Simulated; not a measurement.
# SrGa₄ seen along its three axes

SrGa₄ (space group I4/mmm, No. 139), with a = 4.401 Å and c = 10.612 Å. Cell and atoms were relaxed with PBEsol.

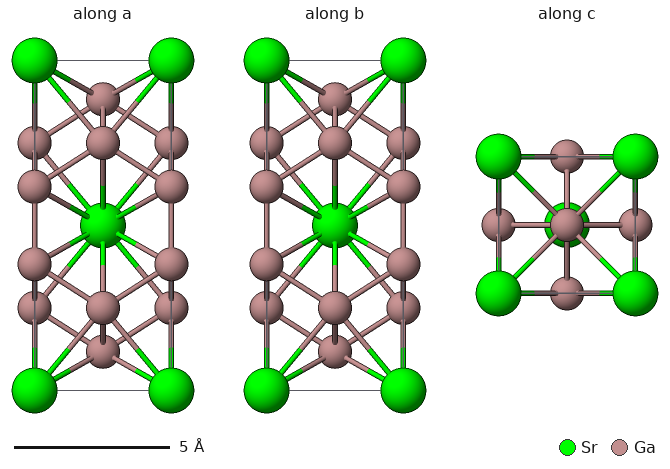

Down c the outline of the cell is a square, 4.40 Å on a side. The other two views show the cell's height c = 10.61 Å.

Atoms that lie behind one another merge in such a view: the 27 balls drawn show at 17 places down a, 17 places down b and 9 places down c.

Run time: 35 s on 4 threads of Arm Neoverse V2, shared host (cell relaxation, PBEsol, SrGa4, 5 atoms, k-mesh 13×13×13, cutoff 420 eV).
